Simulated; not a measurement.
# Single-point calculation, with input and output: ZrB2

- system: ZrB2 (P6/mmm, 3 atoms in the cell)
- method: DFT PBE, scalar-relativistic, plane waves, PAW, no spin polarisation

The structure derives from an entry of the Crystallography Open Database. Figures and captions count atoms from 1; the log counts them from 0 in places.

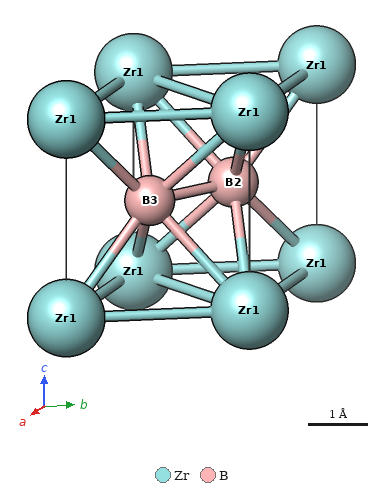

**Figure 1.** The structure (ball-and-stick view of the cell of the calculation, seen slightly off an axis; atoms are numbered from 1 in the order of the input).

**Input file**
```yaml
crystal:
  lattice:
    - [3.17, 0.0, 0.0]
    - [-1.585, 2.74530053, 0.0]
    - [0.0, 0.0, 3.533]
  atoms:
    - { symbol: Zr, position: [0.0, 0.0, 0.0] }
    - { symbol: B, position: [0.3333333333, 0.6666666667, 0.5] }
    - { symbol: B, position: [0.6666666667, 0.3333333333, 0.5] }
basis:
  ecutwfc: 420
kpoints:
  mp_grid: { grid: [6, 6, 6] }
hamiltonian:
  xc: pbe
scf:
  occupations: { method: gaussian, width: 0.1 }
output:
  forces: true
  stress: true
  eigenvalues: true
```

Launch command:
```bash
dft run input.yaml --threads 1 --pin off --max-ram 3072MiB --backend cpu --events-out ev --progress --plain --runs-dir out
```

**What the program printed**
```
Engine: dft, x86_64-unknown-linux-gnu
Pseudopotentials: kind: paw
Pseudopotential: Zr, paw, valence charge 12, recommended cutoff 420 eV (normal), Zr.paw
Pseudopotential: B, paw, valence charge 3, recommended cutoff 420 eV (normal), B.paw
Functional definition: PBE
  parameter kappa = 0.804
  parameter beta = 0.06672455060314922
  exchange = pbe_x(kappa = kappa, mu = beta*pi^2/3)
  correlation = pbe_c(beta = beta)
Crystal: 3 atoms, lattice volume = 30.746 Å³
Basis set: ecut = 420 eV, 575 PW (Γ), exchange–correlation on 48×48×48 points (8 copies of the dense FFT grid, shifted against one another)
Bands: 13, of which v1, the nominal top of the filled ones, is band 9 counted from 1 (8 counted from 0)
Symmetry: 24 space group operations
Space group: P6/mmm (ITA 191), of the structure as read, at distance tolerance 3.1e-5 Å
k-points: 28 of 216
Non-local potential: Zr, projectors of the file, l = 0: 3, l = 1: 2, l = 2: 2, l = 3: 2
Non-local potential: B, projectors of the file, l = 0: 2, l = 1: 2, l = 2: 1
PAW form: soft (Blöchl's): semilocal exchange-correlation on the pseudo side does not see the compensation charge
PAW one-centre angular grid: Zr, 590 points (default); XC on 64 Gauss nodes
PAW one-centre angular grid: B, 110 points (default); XC on 64 Gauss nodes
Initial density: superposition of atomic densities (neutral atoms: chi_scale 0, normalization atom), corrected by the library's trained network
Initial wavefunctions: pseudopotential atomic-orbital guess
Functional: x = pbe(κ = 0.804, μ = 0.2195149727645171), c = pbe(β = 0.06672455060314922)
SCF iter   1: F=—  HF=-4498.670240 eV  |F-HF|=—  |Δ(HF+E_count)|=         —  Δρ=2.20e-3  dr2=1.74e-3  ethr=1.77e-3  ⟨swp⟩=4.9  Hψ=1778  notcnv=0
preconditioner: auto → none  [insulator: Δε(μ)=0.148 eV  Ē_g=16.925 eV  σ=0.100 eV  W_gap=0.67  n_scr=8 (ndim 8)  ℏωp=26.8 eV  f_vac=0.000  D(μ)=0.98/eV (n_scr^D=8)  ε∞_Penn≈3.5]
SCF iter   2: F=—  HF=-4498.669869 eV  |F-HF|=—  |Δ(HF+E_count)|=   3.71e-4  Δρ=8.73e-4  dr2=1.61e-4  ethr=9.65e-6  ⟨swp⟩=2.5  Hψ=795  notcnv=0
SCF iter   3: F=—  HF=-4498.669887 eV  |F-HF|=—  |Δ(HF+E_count)|=   1.76e-5  Δρ=2.11e-4  dr2=5.16e-6  ethr=8.95e-7  ⟨swp⟩=2.5  Hψ=520  notcnv=0
SCF iter   4: F=—  HF=-4498.669905 eV  |F-HF|=—  |Δ(HF+E_count)|=   1.80e-5  Δρ=5.19e-5  dr2=2.52e-7  ethr=2.87e-8  ⟨swp⟩=2.5  Hψ=609  notcnv=0
iter 5 did not close the SCF: its close was put off for the readings that it lacked (scf_convergence_deferred on its scf_iter line)
SCF iter   5: F=-4498.669905 eV  HF=-4498.669905 eV  |F-HF|=1.64e-9  |Δ(HF+E_count)|=   3.25e-7  Δρ=4.33e-6  dr2=1.98e-9  ethr=1.40e-9  ⟨swp⟩=2.5  Hψ=493  notcnv=0
SCF iter   6: F=-4498.669905 eV  HF=-4498.669905 eV  |F-HF|=1.82e-12  |Δ(HF+E_count)|=   1.96e-9  Δρ=2.69e-7  dr2=6.66e-12  ethr=1.10e-11  ⟨swp⟩=1.3  Hψ=1117  notcnv=0
SCF 1 converged in 6 iterations: F = -4498.669905 eV  dr2 = 6.66e-12
  greatest PAW one-centre occupation: 0.996 electrons in one spin orbital (limit 2), on the Zr atom at site 0 (counted from 0), in its partial waves of l = 0
```

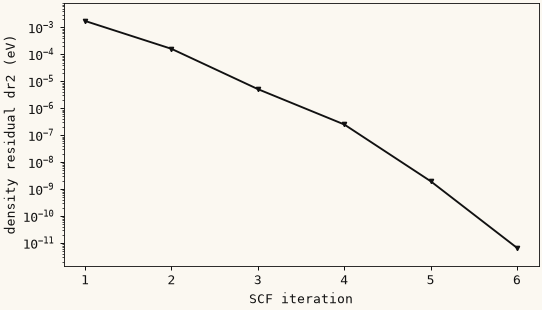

**Figure 2.** Convergence of the self-consistent field: density residual dr2 against the SCF iteration. The residual falls at every step.

```
SCF converged after 6 iterations
Free energy (F): -4498.669905 eV
Harris-Foulkes:  -4498.669905 eV  (|F-HF|=1.82e-12)
Internal energy: -4498.664836 eV  (E = F + TS)
E sigma→0 (E₀):  -4498.667370 eV
Entropy (-TS):   -0.005069 eV (-1.690 meV/atom)
Fermi energy:    15.418252 eV
--- Per-component energies (eV) ---
  E_band       = -25.163638
  E_kinetic    = 435.249037
  E_local      = -556.564054  (includes V_loc(G=0)·N_el)
  E_nonlocal   = 100.588877
  E_hartree    = 176.101795
  E_xc         = -228.956020
  E_vxc        = -271.351513  (∫ρ·V_xc dr)
  E_paw        = -3110.899868  (= ΣΔE_a)
  E_vpaw       = -85.289631  (= ΣTr[D̂ρ^β])
  E_aug_tail   = 0.000016  (compensation charges beyond the density's cutoff)
  E_ewald      = -1314.184620
  E_smearing   = -0.005069  (= −TS)
  E_closure    = -0.000000  (closes the sum)
  Σ components = -4498.669905   (vs F -4498.669905, Δ=0.00e0)
--- Forces (eV/Å), atoms counted from 1 ---
  atom   1  Zr    -0.00000000     0.00000000     0.00000000
  atom   2  B      0.00000000    -0.00000000     0.00000000
  atom   3  B      0.00000000     0.00000000     0.00000000
  max |Σ_I F_I| component: 1.85e-17 eV/Å
--- Stress (GPa, compression-positive) ---
        1.343146       0.000000       0.000000
       -0.000000       1.343146       0.000000
        0.000000       0.000000       0.288031
  P = ⅓ Tr σ = 0.9914 GPa (9.914 kbar)
--- Band table (eV; the first three rows and the last of 28) ---
  k-point 0: bands = ["-32.8243", "-11.0305", "-10.4520", "-10.4520", "3.0568", "13.1644", "13.1644", "13.2144", "13.4428", "19.1893", "19.1893", "19.9770", "19.9770"]
  k-point 1: bands = ["-32.8195", "-11.1245", "-10.4456", "-10.4456", "3.4550", "11.5196", "13.4228", "13.4228", "15.0269", "17.8070", "17.8070", "19.1936", "19.1936"]
  k-point 2: bands = ["-32.8098", "-11.3059", "-10.4327", "-10.4327", "4.4193", "9.7589", "14.1456", "14.1456", "16.5543", "16.5543", "16.6913", "17.6215", "17.6215"]
  k-point 27: bands = ["-32.6756", "-11.1188", "-11.0542", "-11.0542", "7.0406", "7.0406", "10.8592", "13.1240", "13.1240", "19.8732", "21.8095", "21.8095", "22.3638"]
```

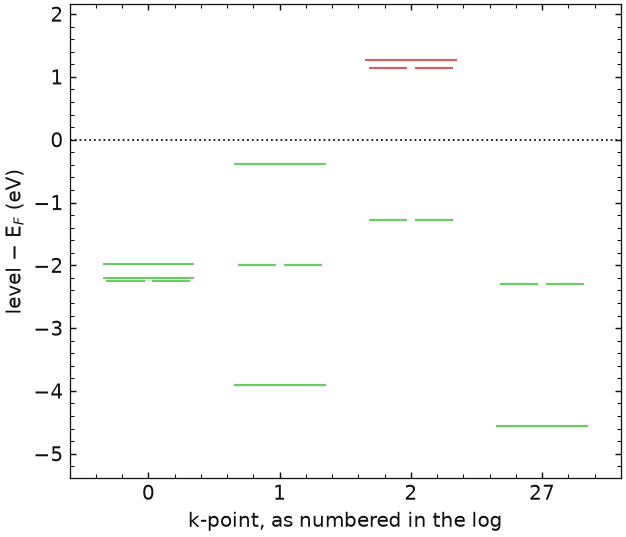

**Figure 3.** Kohn–Sham levels near the Fermi level (dotted) at the few k-points that the log prints; levels within 0.02 eV of each other stand side by side. The system is metallic on the full mesh.

**Key numbers**

- outcome: converged
- space group (tolerance 0.01 Å): P6/mmm (191)
- electrons treated: 18
- free energy: −4498.6699 eV
- Fermi energy: 15.418 eV
- gap on the k-point mesh: none (metallic)
- pressure: 0.99 GPa
- largest force (length of the vector): under 0.001 eV/Å
- hardware: 1 thread of Intel Xeon @ 2.50GHz (Skylake/Cascade Lake), 189 GiB of memory available, shared host
- wall time: 2.1 s
- peak memory: 0.31 GiB
